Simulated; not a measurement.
## The self-interstitial B_i (4-fold void) in BP (F-43m) at charge +3

Aim: the structure, spin and electronic states of B_i (4-fold void) in BP (F-43m) with charge +3. The model is a cell of 54 host atoms with 1 B put in.

Method: plane-wave PAW DFT, r2SCAN and HSE06; relaxation and single points of a defect supercell at fixed charge in a uniform background.

**1. The structure**

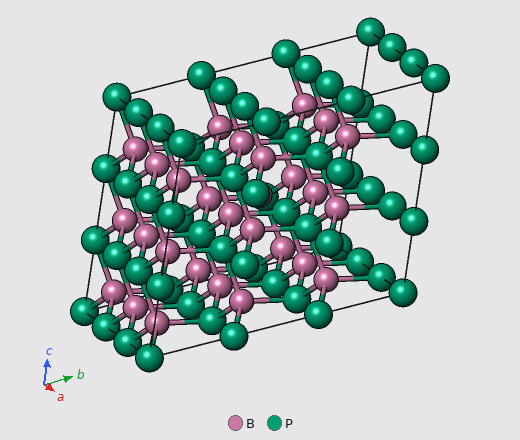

The starting structure, seen slightly off an axis (boron pink, phosphorus teal). Bonds to atoms that aren't drawn are left out. Some periodic images of atoms are drawn too.

The cell holds 55 atoms: 28 B and 27 P. Cell: a = 9.623 Å, b = 9.623 Å, c = 9.623 Å, α = 60.0°, β = 60.0°, γ = 60.0°. It derives from BP (space group F-43m). Nearest the centre at fractional (0.750, 0.083, 0.750): B55 at 0.00 Å, B41 at 1.96 Å, B5 at 1.96 Å, B37 at 1.96 Å, B47 at 1.96 Å, P52 at 2.27 Å, P36 at 2.27 Å, P54 at 2.27 Å. The cell carries charge +3.

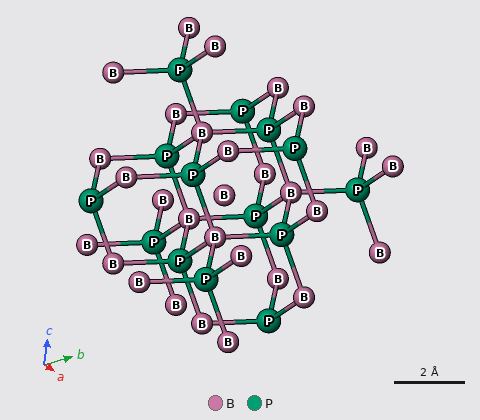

The atoms within 5 Å of the centre.

Structure file:

```xyz
55
Lattice="0.0000 6.8046 6.8046 6.8046 0.0000 6.8046 6.8046 6.8046 0.0000" Properties=species:S:1:pos:R:3 pbc="T T T"
B     0.0000    0.0000    0.0000
P     3.4023    3.4023    3.4023
B     2.2682    2.2682    0.0000
P     5.6705    5.6705    3.4023
B     4.5364    4.5364    0.0000
P     7.9386    7.9386    3.4023
B     2.2682    0.0000    2.2682
P     5.6705    3.4023    5.6705
B     4.5364    2.2682    2.2682
P     7.9386    5.6705    5.6705
B     6.8046    4.5364    2.2682
P    10.2068    7.9386    5.6705
B     4.5364    0.0000    4.5364
P     7.9386    3.4023    7.9386
B     6.8046    2.2682    4.5364
P    10.2068    5.6705    7.9386
B     9.0727    4.5364    4.5364
P    12.4750    7.9386    7.9386
B     0.0000    2.2682    2.2682
P     3.4023    5.6705    5.6705
B     2.2682    4.5364    2.2682
P     5.6705    7.9386    5.6705
B     4.5364    6.8046    2.2682
P     7.9386   10.2068    5.6705
B     2.2682    2.2682    4.5364
P     5.6705    5.6705    7.9386
B     4.5364    4.5364    4.5364
P     7.9386    7.9386    7.9386
B     6.8046    6.8046    4.5364
P    10.2068   10.2068    7.9386
B     4.5364    2.2682    6.8046
P     7.9386    5.6705   10.2068
B     6.8046    4.5364    6.8046
P    10.2068    7.9386   10.2068
B     9.0727    6.8046    6.8046
P    12.4750   10.2068   10.2068
B     0.0000    4.5364    4.5364
P     3.4023    7.9386    7.9386
B     2.2682    6.8046    4.5364
P     5.6705   10.2068    7.9386
B     4.5364    9.0727    4.5364
P     7.9386   12.4750    7.9386
B     2.2682    4.5364    6.8046
P     5.6705    7.9386   10.2068
B     4.5364    6.8046    6.8046
P     7.9386   10.2068   10.2068
B     6.8046    9.0727    6.8046
P    10.2068   12.4750   10.2068
B     4.5364    4.5364    9.0727
P     7.9386    7.9386   12.4750
B     6.8046    6.8046    9.0727
P    10.2068   10.2068   12.4750
B     9.0727    9.0727    9.0727
P    12.4750   12.4750   12.4750
B     5.6705   10.2068    5.6705
```

The host's dielectric constants go in as inputs: 9.31 for the electrons alone, 9.42 with the ions, computed on the host (DFPT, PBEsol, on the r2SCAN cell), and a cell off the functional's own equilibrium shifts the ionic part.

The cell's shortest repeat is 9.6 Å.

**2. Geometry, r2SCAN**

Each atom starts 0.05 Å or so off its site in a random direction: a symmetric start keeps its symmetry, and would miss off-centre moves and Jahn–Teller distortions. Forces are taken on a 2×2×2 shifted mesh. The cell holds 3 electrons fewer than the neutral one, with a uniform background that keeps it neutral on the whole.

qp3.relax/input.yaml

```yaml
crystal:
  lattice:
    - [0.0, 2.26818541, 2.26818541]
    - [2.26818541, 0.0, 2.26818541]
    - [2.26818541, 2.26818541, 0.0]
  atoms:
    - { symbol: B, position: [0.0, 0.0, 0.0] }
    - { symbol: P, position: [0.75, 0.75, 0.75] }
  supercell: [3, 3, 3]
  defects: [{ interstitial: { symbol: B, position: [0.75, 0.083333, 0.75] } }]
total_charge: 3
basis:
  ecutwfc: 500
  xc_grid: 2
hamiltonian:
  xc: r2scan
  pseudopotentials: { kind: paw, paw: { folder: soft_1 } }
kpoints:
  mp_grid: { grid: [2, 2, 2], shift: [0.5, 0.5, 0.5] }
scf:
  occupations: { method: fixed }
  max_iter: 100
output:
  forces: true
  charged_corrections:
    epsilon: 9.31
    static_epsilon: 9.42
    defect_position: [0.75, 0.083333, 0.75]
relax:
  f_tol: 0.02
  max_steps: 60
  random_displacement: { amplitude: 0.05, seed: 4975 }
checkpoint:
  write: "../qp3.relax.run"
  compress: false
  write_wavefunctions: true
  write_every: 100000
```

Started as:

```
$ dft run input.yaml --threads 8 --pin off --max-ram 18841MiB --backend cpu --events-out ev --progress --plain --runs-dir out
```

Numbers of over 12 decimals in the logs are rounded to 6 here.

The log of the run:

```text
[... repeated set-up lines and file paths are left out, and long positions are rounded to six places ...]
Engine: dft, aarch64-unknown-linux-gnu
Pseudopotentials: kind: paw
Pseudopotential: B, paw, valence charge 3, recommended cutoff 500 eV (meta_gga), soft_1/B.paw
Pseudopotential: P, paw, valence charge 5, recommended cutoff 500 eV (meta_gga), soft_1/P.paw
Functional definition: r2SCAN
  parameter k0 = 0.174
  parameter k1 = 0.065
  parameter a1 = 4.9479
  exchange = r2scan_x(k0 = k0, k1 = k1, a1 = a1)
  correlation = r2scan_c
Crystal: 55 atoms, lattice volume = 630.129 Å³
Basis set: ecut = 500 eV, 16049 PW (Γ), exchange–correlation on 144×144×144 points (8 copies of the dense FFT grid, shifted against one another)
Bands: 163, of which v1, the nominal top of the filled ones, is band 108 counted from 1 (107 counted from 0)
Symmetry: 1 space group operations
k-points: 4 of 8 (time reversal used)
Non-local potential: B, projectors of the file, l = 0: 2, l = 1: 2, l = 2: 1
Non-local potential: P, projectors of the file, l = 0: 2, l = 1: 2, l = 2: 1
PAW form: soft (Blöchl's): semilocal exchange-correlation on the pseudo side does not see the compensation charge
PAW frozen core: B, regenerated for the run's functional (the file was generated under x = pbe(κ = 0.804, μ = 0.219515), c = pbe(β = 0.066725))
PAW frozen core: P, regenerated for the run's functional (the file was generated under x = pbe(κ = 0.804, μ = 0.219515), c = pbe(β = 0.066725))
PAW one-centre angular grid: B, 302 points (default); XC on 223 of its mesh's 2233 points in the sphere
PAW one-centre angular grid: P, 302 points (default); XC on 160 Gauss nodes
Initial density: superposition of atomic densities (chi_scale 0.1, normalization cell, long waves kept (reshape's long-wave potential 0.02 eV rms))
Initial wavefunctions: pseudopotential atomic-orbital guess
Functional: x = r2scan, c = r2scan; τ floored in thin density (d = 2e-4 eV/Å³)
SCF iter   1: F=—  HF=-24939.305885 eV  |F-HF|=—  |Δ(HF+E_count)|=         —  Δρ=8.71e-2  dr2=5.35e1  dr2_τ=5.63e0  ethr=3.10e-3  ⟨swp⟩=5.2  Hψ=2312  notcnv=0  defer=206
preconditioner: auto → Resta (q_TF=auto, 2.282 Å⁻¹)  ε∞=4.5  [insulator: Δε(μ)=0.462 eV  Ē_g=11.636 eV  n_scr=136 (ndim 8)  ℏωp=21.7 eV  f_vac=0.000  ε∞_Penn≈4.5]
SCF iter   2: F=—  HF=-24928.982572 eV  |F-HF|=—  |Δ(HF+E_count)|=    1.03e1  Δρ=4.26e-2  dr2=1.12e1  dr2_τ=2.57e-1  ethr=3.10e-3  ⟨swp⟩=3.0  Hψ=1150  notcnv=0  defer=210
SCF iter   3: F=—  HF=-24927.946392 eV  |F-HF|=—  |Δ(HF+E_count)|=    1.04e0  Δρ=1.02e-2  dr2=8.61e-1  dr2_τ=2.74e-2  ethr=3.10e-3  ⟨swp⟩=3.0  Hψ=797  notcnv=0  defer=210
SCF iter   4: F=—  HF=-24927.943365 eV  |F-HF|=—  |Δ(HF+E_count)|=   3.03e-3  Δρ=2.28e-3  dr2=6.69e-2  dr2_τ=3.48e-3  ethr=3.98e-4  ⟨swp⟩=5.0  Hψ=954  notcnv=0  defer=212
SCF iter   5: F=—  HF=-24927.944659 eV  |F-HF|=—  |Δ(HF+E_count)|=   1.29e-3  Δρ=8.61e-4  dr2=2.97e-3  dr2_τ=2.08e-4  ethr=3.10e-5  ⟨swp⟩=4.0  Hψ=822  notcnv=0  defer=212
SCF iter   6: F=—  HF=-24927.945991 eV  |F-HF|=—  |Δ(HF+E_count)|=   1.33e-3  Δρ=1.09e-4  dr2=9.62e-5  dr2_τ=6.08e-6  ethr=1.37e-6  ⟨swp⟩=2.0  Hψ=1032  notcnv=0  defer=212
SCF iter   7: F=-24927.945990 eV  HF=-24927.945994 eV  |F-HF|=4.29e-6  |Δ(HF+E_count)|=   3.17e-6  Δρ=2.45e-5  dr2=6.91e-6  dr2_τ=2.97e-7  ethr=4.63e-9  ⟨swp⟩=6.0  Hψ=2214  notcnv=0
SCF 1 converged in 7 iterations: F = -24927.945990 eV  dr2 = 6.91e-6
  greatest PAW one-centre occupation: 0.767 electrons in one spin orbital (limit 2), on the P atom at site 39 (counted from 0), in its partial waves of l = 0
relax step   1: F+E_penalty+E_count = -24927.94598971 eV  Δ(F+E_penalty+E_count) = +0.000e0 eV  max|allowed force component| = 3.390e0 eV/Å  Δτ_max = 0.0000 Å  (7 SCF iters, dr2 threshold 1.00e-5 eV, accepted)
[... the SCF cycles and remarks between the steps are left out from here to the last step ...]
relax step   2: F+E_penalty+E_count = -24929.59703166 eV  Δ(F+E_penalty+E_count) = -1.651e0 eV  max|allowed force component| = 1.350e0 eV/Å  Δτ_max = 0.0831 Å  (5 SCF iters, dr2 threshold 1.00e-4 eV, accepted)
relax step   3: F+E_penalty+E_count = -24929.94962093 eV  Δ(F+E_penalty+E_count) = -3.526e-1 eV  max|allowed force component| = 2.764e-1 eV/Å  Δτ_max = 0.0496 Å  (4 SCF iters, dr2 threshold 1.00e-4 eV, accepted)
relax step   4: F+E_penalty+E_count = -24929.96641683 eV  Δ(F+E_penalty+E_count) = -1.680e-2 eV  max|allowed force component| = 7.279e-2 eV/Å  Δτ_max = 0.0143 Å  (4 SCF iters, dr2 threshold 4.77e-6 eV, accepted)
relax step   5: F+E_penalty+E_count = -24929.96728081 eV  Δ(F+E_penalty+E_count) = -8.640e-4 eV  max|allowed force component| = 2.643e-2 eV/Å  Δτ_max = 0.0040 Å  (5 SCF iters, accepted)
relax step   6: F+E_penalty+E_count = -24929.95891645 eV  Δ(F+E_penalty+E_count) = +8.364e-3 eV  max|allowed force component| = 9.864e-2 eV/Å  Δτ_max = 0.0276 Å  (6 SCF iters, rejected (line search))
relax step   7: F+E_penalty+E_count = -24929.96756992 eV  Δ(F+E_penalty+E_count) = -2.891e-4 eV  max|allowed force component| = 2.110e-2 eV/Å  Δτ_max = 0.0075 Å  (6 SCF iters, accepted)
SCF iter   1: F=—  HF=-24929.967985 eV  |F-HF|=—  |Δ(HF+E_count)|=         —  Δρ=1.55e-4  dr2=2.21e-4  dr2_τ=5.01e-5  ethr=1.39e-6  ⟨swp⟩=5.0  Hψ=1302  notcnv=0  defer=212
SCF iter   2: F=—  HF=-24929.967975 eV  |F-HF|=—  |Δ(HF+E_count)|=   9.60e-6  Δρ=7.82e-5  dr2=3.40e-5  dr2_τ=3.93e-7  ethr=1.02e-7  ⟨swp⟩=3.0  Hψ=1120  notcnv=0  defer=210
SCF iter   3: F=—  HF=-24929.967760 eV  |F-HF|=—  |Δ(HF+E_count)|=   2.15e-4  Δρ=1.92e-5  dr2=1.59e-6  dr2_τ=5.43e-8  ethr=1.57e-8  ⟨swp⟩=2.0  Hψ=861  notcnv=0  defer=199
SCF iter   4: F=-24929.967760 eV  HF=-24929.967760 eV  |F-HF|=1.34e-8  |Δ(HF+E_count)|=   1.72e-7  Δρ=3.64e-6  dr2=8.59e-8  dr2_τ=3.61e-9  ethr=4.63e-11  ⟨swp⟩=4.0  Hψ=2328  notcnv=0
SCF 8 converged in 4 iterations: F = -24929.967760 eV  dr2 = 8.59e-8
relax step   8: F+E_penalty+E_count = -24929.96776027 eV  Δ(F+E_penalty+E_count) = -1.904e-4 eV  max|allowed force component| = 1.711e-2 eV/Å  Δτ_max = 0.0050 Å  (4 SCF iters, accepted)
NSCF: frozen V_eff on 4 k-points
the band table was solved once a step of the walk had ended and its energy, with any forces and stress, was formed, with the checks that follow a solve (4040 applications of the Hamiltonian). They found nothing against the state; [...]
iter 1 solved again at ethr=3.99e-11 eV; its pass at ethr=3.10e-3 eV (dr2=8.62e-8 eV) is discarded
SCF iter   1: F=—  HF=-24929.967760 eV  |F-HF|=—  |Δ(HF+E_count)|=         —  Δρ=3.65e-6  dr2=8.62e-8  dr2_τ=3.62e-9  ethr=3.99e-11  ⟨swp⟩=1.0  Hψ=1820  notcnv=0
SCF iter   2: F=-24929.967760 eV  HF=-24929.967760 eV  |F-HF|=8.52e-9  |Δ(HF+E_count)|=   8.01e-9  Δρ=2.18e-6  dr2=1.97e-8  dr2_τ=2.82e-10  ethr=3.99e-11  ⟨swp⟩=4.2  Hψ=1701  notcnv=0
SCF 9 converged in 2 iterations: F = -24929.967760 eV  dr2 = 1.97e-8
NSCF: frozen V_eff on 4 k-points
the band table was solved once a step of the walk had ended and its energy, with any forces and stress, was formed, with the checks that follow a solve (2492 applications of the Hamiltonian). They found nothing against the state; [...]
SCF converged after 2 iterations
Free energy (F): -24929.967760 eV
Harris-Foulkes:  -24929.967760 eV  (|F-HF|=8.52e-9)
Internal energy: -24929.967760 eV  (E = F + TS)
E sigma→0 (E₀):  -24929.967760 eV
Fermi energy:    9.103330 eV
--- Per-component energies (eV) ---
  E_band       = 523.599853
  E_kinetic    = 3253.958089
  E_local      = -1626.616336  (includes V_loc(G=0)·N_el)
  E_nonlocal   = 1048.940024
  E_hartree    = 464.396981
  E_xc         = -2739.583392
  E_vxc        = -2938.717594  (∫ρ·V_xc dr)
  E_paw        = -17508.619790  (= ΣΔE_a)
  E_vpaw       = -276.189157  (= ΣTr[D̂ρ^β])
  E_aug_tail   = 0.000008  (compensation charges beyond the density's cutoff)
  E_vtau       = 133.430714  (kinetic-family band-sum trace: ∫τ·v_τ [+ j·A + Jᵃ·Aᵃ] dr)
  E_ewald      = -7819.474221
  E_core_change = -2.969123  (= ΣΔE_core)
  E_smearing   = -0.000000  (= −TS)
  E_closure    = -0.000000  (closes the sum)
  E_deformation_potential = 49.386443  (in the stress; not in F)
  Σ components = -24929.967760   (vs F -24929.967760, Δ=0.00e0)
--- Forces (eV/Å), atoms counted from 1 ---
  atom   1  B     -0.00426196    -0.00112544    -0.00610438
  atom   2  P      0.00559908    -0.00016130     0.00647736
  [... 2 atoms left out ...]
  atom   5  B      0.00296434    -0.00234145     0.00708044
  [... 16 atoms left out ...]
  atom  22  P      0.00985395    -0.00136566     0.00938749
  [... 1 atom left out ...]
  atom  24  P      0.00420120     0.00591526    -0.00237742
  [... 11 atoms left out ...]
  atom  36  P      0.00546487     0.00232636     0.00164900
  atom  37  B     -0.00138004    -0.00714421     0.00826103
  [... 3 atoms left out ...]
  atom  41  B      0.00182446    -0.00092895    -0.00931674
  [... 5 atoms left out ...]
  atom  47  B     -0.00169366    -0.00548101    -0.00401413
  [... 4 atoms left out ...]
  atom  52  P      0.00073104     0.00571843     0.00757089
  [... 1 atom left out ...]
  atom  54  P      0.00534971     0.00259462     0.00051651
  atom  55  B     -0.01712659    -0.00420723    -0.01155468
  max |Σ_I F_I| component: 1.11e-3 eV/Å
--- Charged-cell corrections in eV (Makov–Payne, q = +3.000 e, ε = 9.420) ---
  F (periodic)     = -24929.967760  (uncorrected; the corrections below are reported, never added to it)
  E_corr1          = +2.317447  (monopole, q²α_M/2εL)
  F Makov-Payne    = -24927.650313  (F + E_corr1; no measured alignment; for a localised charge, not one spread in a band: unchecked)
  no potential alignment in this run, which stands beside a crystal: run the host's input off dft write-host-input, and read the two finished runs by dft place-levels (neither reads a slab, a wire or a sheet, whose cell leaves a vacuum)
--- Band table (eV) ---
  k-point 0: bands = ["-7.2665", "-6.1259", "-5.4796", "-5.2660", [... 155 left out ...] "15.5276", "15.7784", "15.7897", "16.5923"]
  k-point 1: bands = ["-7.1360", "-6.2283", "-5.8830", "-5.5124", [... 155 left out ...] "15.6956", "15.7692", "15.7886", "15.9471"]
  [... further k-points left out ...]
--- Relaxed structure (8 steps of the walk, 7 accepted, 0 SCFs on fresh bases) ---
  F+E_penalty+E_count = -24929.96776027 eV   max|allowed force component| = 1.711e-2 eV/Å
  atoms:
    - { symbol: B, position: [0.001270, 0.001773, 0.000788] }
    - { symbol: P, position: [0.250045, 0.250739, 0.250574] }
    [... 2 atoms left out ...]
    - { symbol: B, position: [-0.004457, 0.001120, 0.668764] }
    [... 16 atoms left out ...]
    - { symbol: P, position: [0.578335, 0.255639, 0.578772] }
    [... 1 atom left out ...]
    - { symbol: P, position: [0.578001, 0.256520, 0.920940] }
    [... 11 atoms left out ...]
    - { symbol: P, position: [0.578413, 0.911455, 0.921728] }
    - { symbol: B, position: [0.669536, 0.001778, -0.006476] }
    [... 3 atoms left out ...]
    - { symbol: B, position: [0.668305, 0.000814, 0.668286] }
    [... 5 atoms left out ...]
    - { symbol: B, position: [0.667709, 0.330960, 0.667616] }
    [... 4 atoms left out ...]
    - { symbol: P, position: [0.921403, 0.911652, 0.579047] }
    [... 1 atom left out ...]
    - { symbol: P, position: [0.922331, 0.911089, 0.921897] }
    - { symbol: B, position: [0.749944, 0.085341, 0.749798] }
```

The job ended after 86 s (8 threads of Arm Neoverse V2, shared host; peak memory 3 GiB).

Relaxation path:

```tsv
step	energy less that of the first step (eV)	largest force component (eV/Å)
1	0.0000	3.3902
2	-1.6510	1.3502
3	-2.0036	0.2764
4	-2.0204	0.0728
5	-2.0213	0.0264
6	-2.0129	0.0986
7	-2.0216	0.0211
8	-2.0218	0.0171
```

Relaxation step 6 was tried and not accepted.

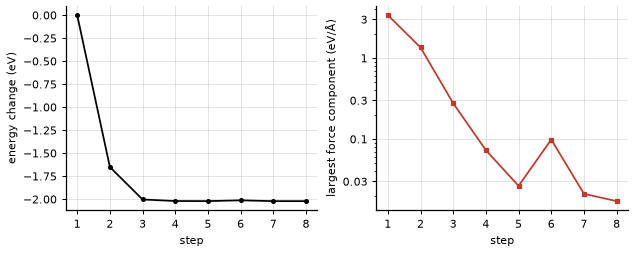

Energy and largest force along the relaxation.

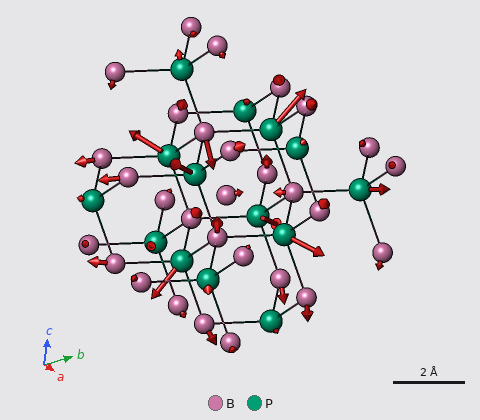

Displacements in the relaxation from the typed sites near the centre, exaggerated, the mean shift taken out; the longest in the cell stands for 0.07 Å.

The atoms that moved most (Å, from the sites as typed, ahead of the random displacement, the mean shift of all atoms taken out):

```tsv
atom	dx	dy	dz	length
P54	-0.004	0.074	-0.002	0.074
P24	0.072	-0.008	0.005	0.072
P36	-0.003	0.001	-0.072	0.072
P40	0.007	-0.005	0.066	0.067
P22	0.006	-0.065	0.002	0.066
P52	-0.065	0.003	-0.004	0.065
B37	-0.034	-0.025	0.029	0.051
B13	-0.024	0.018	-0.022	0.037
```

The largest force component ends at 0.0171 eV/Å, within the tolerance of 0.02 eV/Å. The energy fell by 2.02 eV, counted from the randomly displaced start.

Neighbours of B55 at the end:

```tsv
atom	distance (Å)
B37	1.915
B5	1.930
B47	1.930
B41	1.946
P40	2.324
P24	2.329
P22	2.331
P52	2.344
P54	2.344
P36	2.350
```

[end of part 1 of 3]

[Logs are printed without paths, hosts, clocks, repeated set-up lines and the standing remarks that a program may print on its own settings, such as how far it seeks lower states.]

[Hosts, paths, dates, database ids (printed as entryN), source tags and the programs' standing remarks are cut or masked in the printed files.]

[A defect's name tells the site on which it was built; relaxed atoms can leave that site.]

[For some hosts the program warned that the k-mesh of the response run may be too coarse for force constants and the static dielectric constant; such warnings are not shown here.]
